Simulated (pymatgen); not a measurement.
# Neutron powder lines of TaNO

TaNO is monoclinic, space group P2₁/c (No. 14). What is shown is a simulation from the crystal structure: neutrons of 1.225 Å, from 1° to 40°, kinematic theory, the atoms at rest. Lines under 1 % of the strongest are left out.

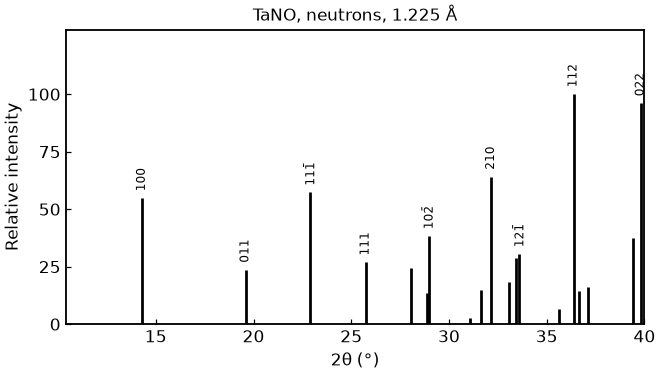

## Read from the plot

1. Which spacing of lattice planes gives the strongest line?
2. Where would the line at 39.40° stand with neutrons of 1.8 Å?

## Answers

1. d = λ / (2 sin θ) = 1.2250 / (2 × sin 18.195°) = 1.962 Å; the planes are (112).
2. The spacing stays at 1.817 Å, so sin θ = 1.8 / (2 × 1.817) = 0.4953 and 2θ = 59.4°.

Run time: 1.6 s on 1 thread of Arm Neoverse V1, shared host (pymatgen, neutron powder pattern, TaNO).
